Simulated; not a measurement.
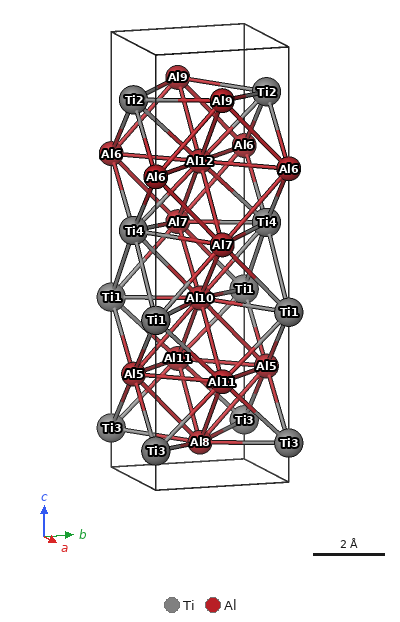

Fig. 1: The structure as given in the input (ball-and-stick view of the cell of the calculation, seen slightly off an axis; atoms are numbered from 1 in the order of the input). An atom can appear more than once, as a periodic image.

## Two runs on TiAl2

System: TiAl2 (Pmma, 12 atoms in the cell).
Method of run A: DFT r2SCAN, scalar-relativistic, plane waves, PAW, no spin polarisation.

The structure derives from an entry of the Crystallography Open Database. Text and figures count atoms from 1; the logs count them from 0 in places.

**Input, run A**
```yaml
crystal:
  lattice:
    - [-3.9133510124, 0.0, 0.0]
    - [0.0, 0.0, -3.992863481]
    - [0.0, -12.5678873827, 0.0]
  atoms:
    - { symbol: Ti, position: [0.0, 0.0, 0.3902486689] }
    - { symbol: Ti, position: [0.5, 0.0, 0.8703567019] }
    - { symbol: Ti, position: [0.0, 1.0, 0.0898593642] }
    - { symbol: Ti, position: [0.5, 1.0, 0.5699673973] }
    - { symbol: Al, position: [0.5, 1.0, 0.2400540165] }
    - { symbol: Al, position: [1.0, 1.0, 0.7201620496] }
    - { symbol: Al, position: [0.0, 0.5, 0.5544500602] }
    - { symbol: Al, position: [0.5, 0.5, 0.0743420272] }
    - { symbol: Al, position: [0.0, 0.5, 0.885874039] }
    - { symbol: Al, position: [0.5, 0.5, 0.4057660059] }
    - { symbol: Al, position: [0.0, 0.5, 0.2400540165] }
    - { symbol: Al, position: [0.5, 0.5, 0.7201620496] }
basis:
  ecutwfc: 500
kpoints:
  mp_grid: { grid: [12, 12, 4] }
hamiltonian:
  xc: r2scan
scf:
  occupations: { method: gaussian, width: 0.15 }
output:
  forces: true
  stress: true
  eigenvalues: true
```

Command:
```bash
dft run input.yaml --threads 2 --pin off --max-ram 5120MiB --backend cpu --events-out ev --progress --plain --runs-dir out
```

Hardware: 2 threads of Intel Xeon @ 2.50GHz (Skylake/Cascade Lake), 189 GiB of memory available, shared host.

**Output, shortened to warnings, some set-up lines, iterations and results (run A)**
```
Basis set: ecut = 500 eV, 4961 PW (Γ), exchange–correlation on 120×120×384 points (64 copies of the dense FFT grid, shifted against one another)
Symmetry: 8 space group operations
k-points: 147 of 576
Initial density: superposition of atomic densities (neutral atoms: chi_scale 0, normalization atom), corrected by the library's trained network
[...]
SCF iter   1: F=—  HF=-14345.605584 eV  |F-HF|=—  |Δ(HF+E_count)|=         —  Δρ=1.18e-2  dr2=3.58e-1  dr2_τ=8.77e-2  ethr=1.77e-3  ⟨swp⟩=7.2  Hψ=32448  notcnv=0
SCF iter   2: F=—  HF=-14345.740617 eV  |F-HF|=—  |Δ(HF+E_count)|=   1.35e-1  Δρ=4.03e-3  dr2=4.64e-2  dr2_τ=6.95e-3  ethr=4.98e-4  ⟨swp⟩=2.7  Hψ=14681  notcnv=0  defer=437
SCF iter   3: F=—  HF=-14345.739631 eV  |F-HF|=—  |Δ(HF+E_count)|=   9.86e-4  Δρ=2.28e-3  dr2=1.65e-2  dr2_τ=2.68e-4  ethr=6.44e-5  ⟨swp⟩=2.0  Hψ=8634  notcnv=0  defer=437
SCF iter   4: F=—  HF=-14345.739660 eV  |F-HF|=—  |Δ(HF+E_count)|=   2.89e-5  Δρ=7.73e-4  dr2=3.38e-3  dr2_τ=7.74e-5  ethr=2.30e-5  ⟨swp⟩=2.6  Hψ=9435  notcnv=0  defer=437
SCF iter   5: F=—  HF=-14345.739598 eV  |F-HF|=—  |Δ(HF+E_count)|=   6.21e-5  Δρ=6.05e-4  dr2=3.39e-3  dr2_τ=5.79e-5  ethr=4.70e-6  ⟨swp⟩=2.0  Hψ=7769  notcnv=0  defer=437
SCF iter   6: F=—  HF=-14345.739504 eV  |F-HF|=—  |Δ(HF+E_count)|=   9.38e-5  Δρ=2.37e-4  dr2=4.85e-4  dr2_τ=2.47e-6  ethr=4.70e-6  ⟨swp⟩=1.0  Hψ=6619  notcnv=0  defer=437
SCF iter   7: F=—  HF=-14345.739485 eV  |F-HF|=—  |Δ(HF+E_count)|=   1.92e-5  Δρ=2.73e-5  dr2=3.75e-6  dr2_τ=4.49e-8  ethr=6.74e-7  ⟨swp⟩=1.0  Hψ=6619  notcnv=0  defer=437
SCF iter   8: F=—  HF=-14345.739502 eV  |F-HF|=—  |Δ(HF+E_count)|=   1.71e-5  Δρ=5.76e-6  dr2=7.91e-8  dr2_τ=2.73e-9  ethr=1.39e-10  ⟨swp⟩=10.1  Hψ=30576  notcnv=0
SCF iter   9: F=-14345.739502 eV  HF=-14345.739502 eV  |F-HF|=5.78e-8  |Δ(HF+E_count)|=   6.04e-8  Δρ=3.12e-6  dr2=6.99e-8  dr2_τ=1.17e-9  ethr=1.10e-10  ⟨swp⟩=2.0  Hψ=22518  …
SCF 1 converged in 9 iterations: F = -14345.739502 eV  dr2 = 6.99e-8
SCF converged after 9 iterations
Free energy (F): -14345.739502 eV
Harris-Foulkes:  -14345.739502 eV  (|F-HF|=5.78e-8)
Internal energy: -14345.680563 eV  (E = F + TS)
E sigma→0 (E₀):  -14345.710033 eV
Entropy (-TS):   -0.058938 eV (-4.912 meV/atom)
Fermi energy:    9.937037 eV
--- Per-component energies (eV) ---
  E_band       = -726.597012
  E_kinetic    = 1278.689930
  E_local      = -4711.650896  (includes V_loc(G=0)·N_el)
  E_nonlocal   = 111.465375
  E_hartree    = 2041.669110
  E_xc         = -667.475634
  E_vxc        = -782.497477  (∫ρ·V_xc dr)
  E_paw        = -8015.144151  (= ΣΔE_a)
  E_vpaw       = -751.936061  (= ΣTr[D̂ρ^β])
  E_aug_tail   = 0.000369  (compensation charges beyond the density's cutoff)
  E_vtau       = 45.994296  (kinetic-family band-sum trace: ∫τ·v_τ [+ j·A + Jᵃ·Aᵃ] dr)
  E_ewald      = -4381.739974
  E_core_change = -1.494693  (= ΣΔE_core)
  E_smearing   = -0.058938  (= −TS)
  E_closure    = 0.000000  (closes the sum)
  Σ components = -14345.739502   (vs F -14345.739502, Δ=0.00e0)
--- Forces (eV/Å), atoms counted from 1 ---
  atom   1  Ti     0.00000000     0.04752268     0.00000000
  atom   2  Ti     0.00000000    -0.95022785     0.00000000
  atom   3  Ti     0.00000000     0.95022785     0.00000000
  atom   4  Ti     0.00000000    -0.04752268     0.00000000
  atom   5  Al     0.00000000     0.10499100     0.00000000
  atom   6  Al     0.00000000    -0.10499100     0.00000000
  atom   7  Al     0.00000000    -0.01713688     0.00000000
  atom   8  Al     0.00000000     0.95634970     0.00000000
  atom   9  Al     0.00000000    -0.95634970     0.00000000
  atom  10  Al     0.00000000     0.01713688     0.00000000
  atom  11  Al     0.00000000     0.18428889     0.00000000
  atom  12  Al     0.00000000    -0.18428889     0.00000000
  max |Σ_I F_I| component: 1.39e-16 eV/Å
--- Stress (GPa, compression-positive) ---
       -1.344906       0.000000       0.000000
        0.000000      -5.909212       0.000000
        0.000000       0.000000      -1.932997
  P = ⅓ Tr σ = -3.0624 GPa (-30.624 kbar)
```

For run B the input was changed thus:
```diff
-    - [0.0, -12.5678873827, 0.0]
+    - [0.0, -13.0678873827, 0.0]
-    - { symbol: Ti, position: [0.0, 0.0, 0.3902486689] }
-    - { symbol: Ti, position: [0.5, 0.0, 0.8703567019] }
-    - { symbol: Ti, position: [0.0, 1.0, 0.0898593642] }
-    - { symbol: Ti, position: [0.5, 1.0, 0.5699673973] }
-    - { symbol: Al, position: [0.5, 1.0, 0.2400540165] }
-    - { symbol: Al, position: [1.0, 1.0, 0.7201620496] }
-    - { symbol: Al, position: [0.0, 0.5, 0.5544500602] }
-    - { symbol: Al, position: [0.5, 0.5, 0.0743420272] }
-    - { symbol: Al, position: [0.0, 0.5, 0.885874039] }
-    - { symbol: Al, position: [0.5, 0.5, 0.4057660059] }
-    - { symbol: Al, position: [0.0, 0.5, 0.2400540165] }
-    - { symbol: Al, position: [0.5, 0.5, 0.7201620496] }
+    - { symbol: Ti, position: [0.0, 0.0, 0.375317079] }
+    - { symbol: Ti, position: [0.5, 0.0, 0.8370553474] }
+    - { symbol: Ti, position: [0.0, 1.0, 0.0864211893] }
+    - { symbol: Ti, position: [0.5, 1.0, 0.5481594577] }
+    - { symbol: Al, position: [0.5, 1.0, 0.2308691342] }
+    - { symbol: Al, position: [1.0, 1.0, 0.6926074026] }
+    - { symbol: Al, position: [0.0, 0.5, 0.5332358408] }
+    - { symbol: Al, position: [0.5, 0.5, 0.0714975725] }
+    - { symbol: Al, position: [0.0, 0.5, 0.8519789643] }
+    - { symbol: Al, position: [0.5, 0.5, 0.3902406959] }
+    - { symbol: Al, position: [0.0, 0.5, 0.2308691342] }
+    - { symbol: Al, position: [0.5, 0.5, 0.6926074026] }
```

Predict how the results change.

With the same functional and potentials, run B lies 91.1 meV per atom higher. The pressure goes from −3.06 to −3.47 GPa. The largest force goes from 0.956 to 0.818 eV/Å. The volume per atom goes from 16.36 to 17.02 Å³. The number of SCF iterations is the same. The plane waves at Γ go from 4961 to 5147.

**Output, shortened to warnings, some set-up lines, iterations and results (run B)**
```
Basis set: ecut = 500 eV, 5147 PW (Γ), exchange–correlation on 120×120×384 points (64 copies of the dense FFT grid, shifted against one another)
Symmetry: 8 space group operations
k-points: 147 of 576
Initial density: superposition of atomic densities (neutral atoms: chi_scale 0, normalization atom), corrected by the library's trained network
[...]
SCF iter   1: F=—  HF=-14344.535823 eV  |F-HF|=—  |Δ(HF+E_count)|=         —  Δρ=1.27e-2  dr2=5.63e-1  dr2_τ=8.72e-2  ethr=1.77e-3  ⟨swp⟩=7.5  Hψ=32810  notcnv=0
SCF iter   2: F=—  HF=-14344.647860 eV  |F-HF|=—  |Δ(HF+E_count)|=   1.12e-1  Δρ=4.57e-3  dr2=5.12e-2  dr2_τ=9.70e-3  ethr=7.83e-4  ⟨swp⟩=3.7  Hψ=15068  notcnv=0  defer=445
SCF iter   3: F=—  HF=-14344.646567 eV  |F-HF|=—  |Δ(HF+E_count)|=   1.29e-3  Δρ=2.43e-3  dr2=4.68e-2  dr2_τ=5.05e-4  ethr=7.11e-5  ⟨swp⟩=2.1  Hψ=9597  notcnv=0  defer=445
SCF iter   4: F=—  HF=-14344.648673 eV  |F-HF|=—  |Δ(HF+E_count)|=   2.11e-3  Δρ=2.72e-3  dr2=3.19e-2  dr2_τ=9.64e-4  ethr=6.50e-5  ⟨swp⟩=2.0  Hψ=7232  notcnv=0  defer=445
SCF iter   5: F=—  HF=-14344.646439 eV  |F-HF|=—  |Δ(HF+E_count)|=   2.23e-3  Δρ=3.80e-4  dr2=4.37e-4  dr2_τ=7.04e-6  ethr=4.43e-5  ⟨swp⟩=2.0  Hψ=7339  notcnv=0  defer=445
SCF iter   6: F=—  HF=-14344.646409 eV  |F-HF|=—  |Δ(HF+E_count)|=   2.99e-5  Δρ=2.12e-4  dr2=4.35e-4  dr2_τ=6.67e-6  ethr=6.07e-7  ⟨swp⟩=2.1  Hψ=9442  notcnv=0  defer=445
SCF iter   7: F=—  HF=-14344.646396 eV  |F-HF|=—  |Δ(HF+E_count)|=   1.29e-5  Δρ=3.63e-5  dr2=7.77e-6  dr2_τ=4.91e-8  ethr=6.05e-7  ⟨swp⟩=1.0  Hψ=6611  notcnv=0  defer=445
SCF iter   8: F=—  HF=-14344.646409 eV  |F-HF|=—  |Δ(HF+E_count)|=   1.26e-5  Δρ=7.86e-6  dr2=2.40e-7  dr2_τ=9.24e-9  ethr=1.08e-8  ⟨swp⟩=2.0  Hψ=7744  notcnv=0  defer=445
SCF iter   9: F=-14344.646409 eV  HF=-14344.646409 eV  |F-HF|=1.66e-8  |Δ(HF+E_count)|=   1.03e-8  Δρ=2.32e-6  dr2=2.30e-8  dr2_τ=4.78e-10  ethr=1.39e-10  ⟨swp⟩=11.4  …
SCF 1 converged in 9 iterations: F = -14344.646409 eV  dr2 = 2.30e-8
SCF converged after 9 iterations
Free energy (F): -14344.646409 eV
Harris-Foulkes:  -14344.646409 eV  (|F-HF|=1.66e-8)
Internal energy: -14344.578782 eV  (E = F + TS)
E sigma→0 (E₀):  -14344.612595 eV
Entropy (-TS):   -0.067627 eV (-5.636 meV/atom)
Fermi energy:    9.409344 eV
--- Per-component energies (eV) ---
  E_band       = -762.545188
  E_kinetic    = 1275.613727
  E_local      = -4950.753054  (includes V_loc(G=0)·N_el)
  E_nonlocal   = 112.466883
  E_hartree    = 2143.082762
  E_xc         = -665.585398
  E_vxc        = -779.984490  (∫ρ·V_xc dr)
  E_paw        = -8015.214643  (= ΣΔE_a)
  E_vpaw       = -752.091800  (= ΣTr[D̂ρ^β])
  E_aug_tail   = 0.000368  (compensation charges beyond the density's cutoff)
  E_vtau       = 46.044280  (kinetic-family band-sum trace: ∫τ·v_τ [+ j·A + Jᵃ·Aᵃ] dr)
  E_ewald      = -4242.694733
  E_core_change = -1.494693  (= ΣΔE_core)
  E_smearing   = -0.067627  (= −TS)
  E_closure    = 0.000000  (closes the sum)
  Σ components = -14344.646409   (vs F -14344.646409, Δ=0.00e0)
--- Forces (eV/Å), atoms counted from 1 ---
  atom   1  Ti     0.00000000     0.05788063     0.00000000
  atom   2  Ti     0.00000000    -0.64231389     0.00000000
  atom   3  Ti     0.00000000     0.64231389     0.00000000
  atom   4  Ti     0.00000000    -0.05788063     0.00000000
  atom   5  Al     0.00000000     0.16387870     0.00000000
  atom   6  Al     0.00000000    -0.16387870     0.00000000
  atom   7  Al     0.00000000    -0.02029070     0.00000000
  atom   8  Al     0.00000000     0.81824852     0.00000000
  atom   9  Al     0.00000000    -0.81824852     0.00000000
  atom  10  Al     0.00000000     0.02029070     0.00000000
  atom  11  Al     0.00000000     0.24954765     0.00000000
  atom  12  Al     0.00000000    -0.24954765     0.00000000
  max |Σ_I F_I| component: 1.94e-16 eV/Å
--- Stress (GPa, compression-positive) ---
       -2.109426       0.000000       0.000000
        0.000000      -5.760701       0.000000
        0.000000       0.000000      -2.525458
  P = ⅓ Tr σ = -3.4652 GPa (-34.652 kbar)
```

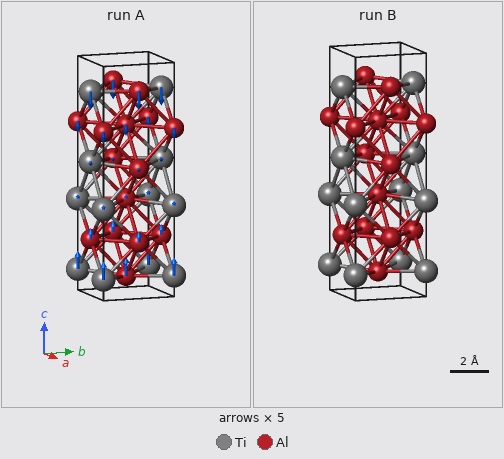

Fig. 2: The two input geometries at one scale (ball-and-stick view of the cell of the calculation, seen slightly off an axis). The blue arrows on the first give the shifts of the atoms relative to the cell, with their mean removed, magnified 5 times. The largest moves relative to the cell, 0.20 Å, are those of Al atoms. By element the largest moves are Al 0.20 Å, Ti 0.20 Å. (The mean shift of all atoms is removed.) Cell: a stays at 3.913 Å, b stays at 3.993 Å, c 12.568 → 13.068 Å (+4.0 %). Volume +4.0 %.

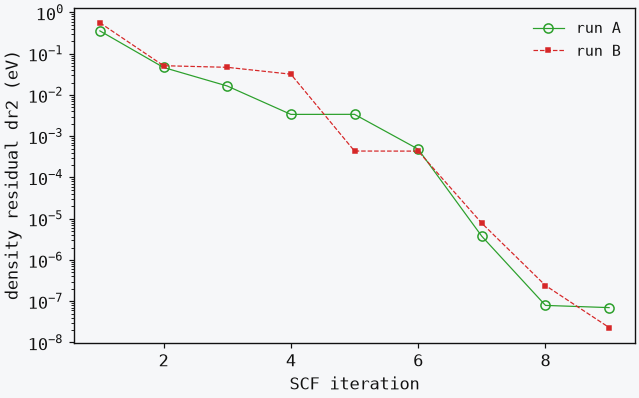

Fig. 3: Convergence of the two runs: density residual dr2 against the SCF iteration. Run A takes 9 iterations in all, and run B takes 9.

**The two runs side by side**

```csv
quantity,run A,run B
outcome,converged,converged
free energy per atom (eV),−1195.4783,−1195.3872
"energy per atom, smearing taken to zero (eV)",−1195.4758,−1195.3844
gap on the mesh (eV),0.00,0.00
pressure (GPa),−3.06,−3.47
volume per atom (Å³),16.36,17.02
largest force (eV/Å),0.956,0.818
SCF iterations,9,9
irreducible k-points,147,147
plane waves at Γ,4961,5147
wall time (shared host),3.1 min,3 min
```
